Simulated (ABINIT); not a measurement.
## Rpa calculation, with input and output: MgS (part 1 of 4)

System: MgS (Fm-3m, 2 atoms in the cell).
Method: Kohn-Sham DFT of a periodic cell, PBEsol, PseudoDojo NC SR PBEsol v0.4.1 standard, RPA, no spin polarisation (ABINIT 10.8.3).

The structure derives from an entry of the Crystallography Open Database.

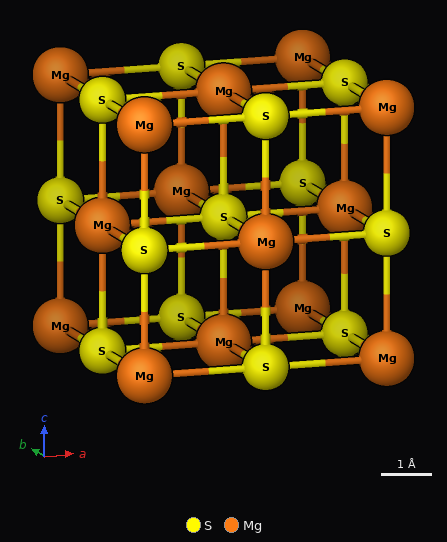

*The structure as given in the input (ball-and-stick view of the cell 4 times as large as that of the calculation, set on its symmetry axes, seen slightly off an axis). An atom can appear more than once, as a periodic image.*

**The input**
```
# Datasets
ndtset 5

# Pseudopotentials
pp_dirpath "./"
pseudos "S.upf, Mg.upf"

# Structure
acell 6.9528480039 6.9528480039 6.9528480039
rprim
     0.0000000000     0.7071067812     0.7071067812
     0.7071067812     0.0000000000     0.7071067812
     0.7071067812     0.7071067812     0.0000000000
ntypat 2
znucl 16 12
natom 2
typat 1 2
xred
            1/2            1/2            1/2
            0.0            0.0            0.0

# Plane-wave basis
ecut 38.0

# k points
kptopt 1
ngkpt 6 6 6
nshiftk 1
shiftk 0.0 0.0 0.0
istwfk *1

# Exchange and correlation
ixc -116133

# Bands and occupations
occopt 1

# SCF cycle
nstep 80
diemac 6.0

# Output
iomode 3
prteig 0
prtebands 0

# Dataset 1: ground state
nband1 8
tolvrs1 1.0e-12
prtden1 1
prtwf1 0

# Dataset 2: empty bands at fixed density
iscf2 -2
getden2 1
nband2 98
nbdbuf2 8
tolwfr2 1.0e-12
nstep2 120
prtden2 0

# Dataset 3: screening
optdriver3 3
getwfk3 2
nband3 41
ecuteps3 2.4
ecutwfn3 23.0
inclvkb3 2
gwcalctyp3 1
gwrpacorr3 1
nfreqim3 8

# Dataset 4: screening
optdriver4 3
getwfk4 2
nband4 64
ecuteps4 3.2
ecutwfn4 23.0
inclvkb4 2
gwcalctyp4 1
gwrpacorr4 1
nfreqim4 8

# Dataset 5: screening
optdriver5 3
getwfk5 2
nband5 90
ecuteps5 4.0
ecutwfn5 23.0
inclvkb5 2
gwcalctyp5 1
gwrpacorr5 1
nfreqim5 8
```

Machine: 4 threads of Intel Xeon @ 2.50GHz (Skylake/Cascade Lake), 32 GiB of memory available, shared host.

Launched with:
```bash
mpirun --bind-to none -np 4 abinit run.abi > log 2>&1
```

**Log**
```
.Version 10.8.3 of ABINIT
 DATASET    1 : space group Fm -3 m (#225); Bravais cF (face-center cubic)
================================================================================
 Values of the parameters that define the memory need for DATASET  1.
     intxc =       0    ionmov =       0      iscf =       7    lmnmax =       6
     lnmax =       6     mgfft =      40  mpssoang =       3    mqgrid =    3001
     natom =       2  nloc_mem =       1    nspden =       1   nspinor =       1
    nsppol =       1      nsym =      48    n1xccc =    2501    ntypat =       2
    occopt =       1   xclevel =       2
       mpw =        2698          nfft =       64000          nkpt =          16
================================================================================
================================================================================

 DATASET    2 : space group Fm -3 m (#225); Bravais cF (face-center cubic)
================================================================================
 Values of the parameters that define the memory need for DATASET  2.
     intxc =       0    ionmov =       0      iscf =      -2    lmnmax =       6
     lnmax =       6     mgfft =      40  mpssoang =       3    mqgrid =    3001
     natom =       2  nloc_mem =       1    nspden =       1   nspinor =       1
    nsppol =       1      nsym =      48    n1xccc =    2501    ntypat =       2
    occopt =       1   xclevel =       2
       mpw =        2698          nfft =       64000          nkpt =          16
================================================================================
================================================================================

 DATASET    3 : space group Fm -3 m (#225); Bravais cF (face-center cubic)
================================================================================
 Values of the parameters that define the memory need for DATASET  3.
     intxc =       0    ionmov =       0      iscf =       7    lmnmax =       6
     lnmax =       6     mgfft =      30  mpssoang =       3    mqgrid =    3001
     natom =       2  nloc_mem =       1    nspden =       1   nspinor =       1
    nsppol =       1      nsym =      48    n1xccc =    2501    ntypat =       2
    occopt =       1   xclevel =       2
       mpw =        1272          nfft =       27000          nkpt =          16
================================================================================
================================================================================

 DATASET    4 : space group Fm -3 m (#225); Bravais cF (face-center cubic)
================================================================================
 Values of the parameters that define the memory need for DATASET  4.
     intxc =       0    ionmov =       0      iscf =       7    lmnmax =       6
     lnmax =       6     mgfft =      30  mpssoang =       3    mqgrid =    3001
     natom =       2  nloc_mem =       1    nspden =       1   nspinor =       1
    nsppol =       1      nsym =      48    n1xccc =    2501    ntypat =       2
    occopt =       1   xclevel =       2
       mpw =        1272          nfft =       27000          nkpt =          16
================================================================================
================================================================================

 DATASET    5 : space group Fm -3 m (#225); Bravais cF (face-center cubic)
================================================================================
 Values of the parameters that define the memory need for DATASET  5.
     intxc =       0    ionmov =       0      iscf =       7    lmnmax =       6
     lnmax =       6     mgfft =      30  mpssoang =       3    mqgrid =    3001
     natom =       2  nloc_mem =       1    nspden =       1   nspinor =       1
    nsppol =       1      nsym =      48    n1xccc =    2501    ntypat =       2
    occopt =       1   xclevel =       2
       mpw =        1272          nfft =       27000          nkpt =          16
================================================================================
================================================================================

--------------------------------------------------------------------------------
------------- Echo of variables that govern the present computation ------------
--------------------------------------------------------------------------------
 -outvars: echo values of preprocessed input variables --------
            acell      6.9528480039E+00  6.9528480039E+00  6.9528480039E+00 Bohr
              amu      3.20660000E+01  2.43050000E+01
           diemac      6.00000000E+00
             ecut1     3.80000000E+01 Hartree
             ecut2     3.80000000E+01 Hartree
             ecut3     2.30000000E+01 Hartree
             ecut4     2.30000000E+01 Hartree
             ecut5     2.30000000E+01 Hartree
          ecuteps1     0.00000000E+00 Hartree
          ecuteps2     0.00000000E+00 Hartree
          ecuteps3     2.40000000E+00 Hartree
          ecuteps4     3.20000000E+00 Hartree
          ecuteps5     4.00000000E+00 Hartree
          ecutwfn1     0.00000000E+00 Hartree
          ecutwfn2     0.00000000E+00 Hartree
          ecutwfn3     2.30000000E+01 Hartree
          ecutwfn4     2.30000000E+01 Hartree
          ecutwfn5     2.30000000E+01 Hartree
           getden1          0
           getden2          1
           getden3          0
           getden4          0
           getden5          0
           getwfk1          0
           getwfk2          0
           getwfk3          2
           getwfk4          2
           getwfk5          2
        gwcalctyp1          0
        gwcalctyp2          0
        gwcalctyp3          1
        gwcalctyp4          1
        gwcalctyp5          1
        gwrpacorr1          0
        gwrpacorr2          0
        gwrpacorr3          1
        gwrpacorr4          1
        gwrpacorr5          1
             iscf1          7
             iscf2         -2
             iscf3          7
             iscf4          7
             iscf5          7
              ixc     -116133
           jdtset        1    2    3    4    5
         kptrlatt        6    0    0      0    6    0      0    0    6
          kptrlen      4.17170880E+01
            natom           2
            nband1          8
            nband2         98
            nband3         41
            nband4         64
            nband5         90
           nbdbuf1          0
           nbdbuf2          8
           nbdbuf3          0
           nbdbuf4          0
           nbdbuf5          0
           ndtset           5
          nfreqim1         -1
          nfreqim2         -1
          nfreqim3          8
          nfreqim4          8
          nfreqim5          8
            ngfft1         40      40      40
            ngfft2         40      40      40
            ngfft3         30      30      30
            ngfft4         30      30      30
            ngfft5         30      30      30
             nkpt          16
           npweps1          0
           npweps2          0
           npweps3         51
           npweps4         59
           npweps5         89
            nstep1         80
            nstep2        120
            nstep3         80
            nstep4         80
            nstep5         80
             nsym          48
           ntypat           2
        optdriver1          0
        optdriver2          0
        optdriver3          3
        optdriver4          3
        optdriver5          3
           prtden1          1
           prtden2          0
           prtden3          1
           prtden4          1
           prtden5          1
        prtebands           0
           prteig           0
            prtwf1          0
            prtwf2          1
            prtwf3          1
            prtwf4          1
            prtwf5          1
            rprim      0.0000000000E+00  7.0710678120E-01  7.0710678120E-01
                       7.0710678120E-01  0.0000000000E+00  7.0710678120E-01
                       7.0710678120E-01  7.0710678120E-01  0.0000000000E+00
          spgroup         225
           tolvrs1     1.00000000E-12
           tolvrs2     0.00000000E+00
           tolvrs3     0.00000000E+00
           tolvrs4     0.00000000E+00
           tolvrs5     0.00000000E+00
           tolwfr1     0.00000000E+00
           tolwfr2     1.00000000E-12
           tolwfr3     0.00000000E+00
           tolwfr4     0.00000000E+00
           tolwfr5     0.00000000E+00
            typat      1  2
           xangst      2.6016499983E+00  2.6016499983E+00  2.6016499983E+00
                       0.0000000000E+00  0.0000000000E+00  0.0000000000E+00
            xcart      4.9164059722E+00  4.9164059722E+00  4.9164059722E+00
                       0.0000000000E+00  0.0000000000E+00  0.0000000000E+00
             xred      5.0000000000E-01  5.0000000000E-01  5.0000000000E-01
                       0.0000000000E+00  0.0000000000E+00  0.0000000000E+00
            znucl       16.00000   12.00000

================================================================================

 chkinp: Checking input parameters for consistency, jdtset=   1.

 chkinp: Checking input parameters for consistency, jdtset=   2.

 chkinp: Checking input parameters for consistency, jdtset=   3.

 chkinp: Checking input parameters for consistency, jdtset=   4.

 chkinp: Checking input parameters for consistency, jdtset=   5.

================================================================================
== DATASET  1 ==================================================================

--- !DatasetInfo
iteration_state: {dtset: 1, }
dimensions: {natom: 2, nkpt: 16, mband: 8, nsppol: 1, nspinor: 1, nspden: 1, mpw: 2698, }
cutoff_energies: {ecut:  38.0, pawecutdg:  -1.0, }
electrons: {nelect:   1.60000000E+01, charge:   0.00000000E+00, occopt:   1.00000000E+00, tsmear:   1.00000000E-02, }
meta: {optdriver: 0, ionmov: 0, optcell: 0, iscf: 7, paral_kgb: 0, }
...

 Real(R)+Recip(G) space primitive vectors, cartesian coordinates (Bohr,Bohr^-1):
 R(1)=  0.0000000  4.9164060  4.9164060  G(1)= -0.1017003  0.1017003  0.1017003
 R(2)=  4.9164060  0.0000000  4.9164060  G(2)=  0.1017003 -0.1017003  0.1017003
 R(3)=  4.9164060  4.9164060  0.0000000  G(3)=  0.1017003  0.1017003 -0.1017003
 Unit cell volume ucvol=  2.3766937E+02 bohr^3
 Angles (23,13,12)=  6.00000000E+01  6.00000000E+01  6.00000000E+01 degrees

 getcut: wavevector=  0.0000  0.0000  0.0000  ngfft=  40  40  40
         ecut(hartree)=     38.000   => boxcut(ratio)=   2.07320

--- Pseudopotential description ------------------------------------------------
- pspini: atom type   1  psp file is ./S.upf
  16.00000   6.00000  180301                  znucl, zion, pspdat
12 -116133 2 -1 1146                          pspcod,pspxc,lmax,lloc,mmax
     nproj     2     2     2

- pspini: atom type   2  psp file is ./Mg.upf
  12.00000  10.00000  180301                  znucl, zion, pspdat
12 -116133 1 -1 1510                          pspcod,pspxc,lmax,lloc,mmax
     nproj     2     2     0

   2.86410798E+02                                ecore*ucvol(ha*bohr**3)
--------------------------------------------------------------------------------

================================================================================

--- !BeginCycle
iteration_state: {dtset: 1, }
solver: {iscf: 7, nstep: 80, nline: 4, wfoptalg: 0, }
tolerances: {tolvrs: 1.00E-12, }
...

     iter   Etot(hartree)      deltaE(h)  residm     vres2
 ETOT  1  -70.387181249416    -7.039E+01 1.318E-01 1.157E+02
 ETOT  2  -70.429073573632    -4.189E-02 4.568E-06 1.429E+01
 ETOT  3  -70.430993901002    -1.920E-03 1.881E-05 1.480E-01
 ETOT  4  -70.431004330528    -1.043E-05 9.311E-08 1.588E-03
 ETOT  5  -70.431004502432    -1.719E-07 9.705E-09 3.453E-04
 ETOT  6  -70.431004573654    -7.122E-08 1.159E-09 1.496E-06
 ETOT  7  -70.431004573734    -8.066E-11 8.735E-13 3.526E-08
 ETOT  8  -70.431004573739    -4.746E-12 3.970E-14 9.123E-11
 ETOT  9  -70.431004573740    -9.237E-13 1.808E-16 2.903E-13

 At SCF step    9       vres2   =  2.90E-13 < tolvrs=  1.00E-12 =>converged.

 Cartesian components of stress tensor (hartree/bohr^3)
  sigma(1 1)=  4.63602933E-05  sigma(3 2)=  0.00000000E+00
  sigma(2 2)=  4.63602933E-05  sigma(3 1)=  0.00000000E+00
  sigma(3 3)=  4.63602933E-05  sigma(2 1)=  0.00000000E+00

--- !ResultsGS
iteration_state: {dtset: 1, }
comment   : Summary of ground state results
lattice_vectors:
- [  0.0000000,   4.9164060,   4.9164060, ]
- [  4.9164060,   0.0000000,   4.9164060, ]
- [  4.9164060,   4.9164060,   0.0000000, ]
lattice_lengths: [   6.95285,    6.95285,    6.95285, ]
lattice_angles: [ 60.000,  60.000,  60.000, ] # degrees, (23, 13, 12)
lattice_volume:   2.3766937E+02
convergence: {deltae: -9.237E-13, res2:  2.903E-13, residm:  1.808E-16, diffor: null, }
etotal    :  -7.04310046E+01
entropy   :   0.00000000E+00
fermie    :   1.56737476E-01
cartesian_stress_tensor: # hartree/bohr^3
- [  4.63602933E-05,   0.00000000E+00,   0.00000000E+00, ]
- [  0.00000000E+00,   4.63602933E-05,   0.00000000E+00, ]
- [  0.00000000E+00,   0.00000000E+00,   4.63602933E-05, ]
pressure_GPa:  -1.3640E+00
xred      :
- [  5.0000E-01,   5.0000E-01,   5.0000E-01,  S]
- [  0.0000E+00,   0.0000E+00,   0.0000E+00, Mg]
cartesian_forces: # hartree/bohr
- [ -0.00000000E+00,  -0.00000000E+00,  -0.00000000E+00, ]
- [ -0.00000000E+00,  -0.00000000E+00,  -0.00000000E+00, ]
force_length_stats: {min:   0.00000000E+00, max:   0.00000000E+00, mean:   0.00000000E+00, }
...

 Integrated electronic density in atomic spheres:
 ------------------------------------------------
 Atom  Sphere_radius  Integrated_density
    1        2.00000          3.94608848
    2        2.00000          8.26456139
================================================================================

 ----iterations are completed or convergence reached----

 Mean square residual over all n,k,spin=   93.167E-18; max=  18.080E-17
 reduced coordinates (array xred) for    2 atoms
       0.500000000000      0.500000000000      0.500000000000
       0.000000000000      0.000000000000      0.000000000000
 rms dE/dt=  0.0000E+00; max dE/dt=  0.0000E+00; dE/dt below (all hartree)
    1       0.000000000000      0.000000000000      0.000000000000
    2       0.000000000000      0.000000000000      0.000000000000

 cartesian coordinates (angstrom) at end:
    1      2.60164999827625     2.60164999827625     2.60164999827625
    2      0.00000000000000     0.00000000000000     0.00000000000000

 cartesian forces (hartree/bohr) at end:
    1     -0.00000000000000    -0.00000000000000    -0.00000000000000
    2     -0.00000000000000    -0.00000000000000    -0.00000000000000
 frms,max,avg= 0.0000000E+00 0.0000000E+00   0.000E+00  0.000E+00  0.000E+00 h/b

 cartesian forces (eV/Angstrom) at end:
    1     -0.00000000000000    -0.00000000000000    -0.00000000000000
    2     -0.00000000000000    -0.00000000000000    -0.00000000000000
 frms,max,avg= 0.0000000E+00 0.0000000E+00   0.000E+00  0.000E+00  0.000E+00 e/A
 length scales=  6.952848003900  6.952848003900  6.952848003900 bohr
              =  3.679288712040  3.679288712040  3.679288712040 angstroms
 Fermi (or HOMO) energy (hartree) =   0.15674   Average Vxc (hartree)=  -0.36956
 Eigenvalues (hartree) for nkpt=  16  k points:
 kpt#   1, nband=  8, wtk=  0.00463, kpt=  0.0000  0.0000  0.0000 (reduced coord)
  -2.57793   -1.36301   -1.36301   -1.36301   -0.30920    0.15674    0.15674    0.15674
 prteigrs : prtvol=0 or 1, do not print more k-points.

--- !EnergyTerms
iteration_state     : {dtset: 1, }
comment             : Components of total free energy in Hartree
kinetic             :  3.78047744147106E+01
hartree             :  2.21648567102314E+01
xc                  : -1.10064055744513E+01
Ewald energy        : -3.83567382618939E+01
psp_core            :  1.20508083113725E+00
local_psp           : -6.56513249048334E+01
non_local_psp       : -1.65912477886406E+01
total_energy        : -7.04310045737399E+01
total_energy_eV     : -1.91652526914849E+03
band_energy         : -1.34016550820813E+01
...
```

Timing: the ABINIT run behind this (2 atoms in its input) took 2.5 min (wall time) on 4 MPI ranks of Intel Xeon Platinum 8259CL (Skylake/Cascade Lake). The machine was shared, so the time is rough.
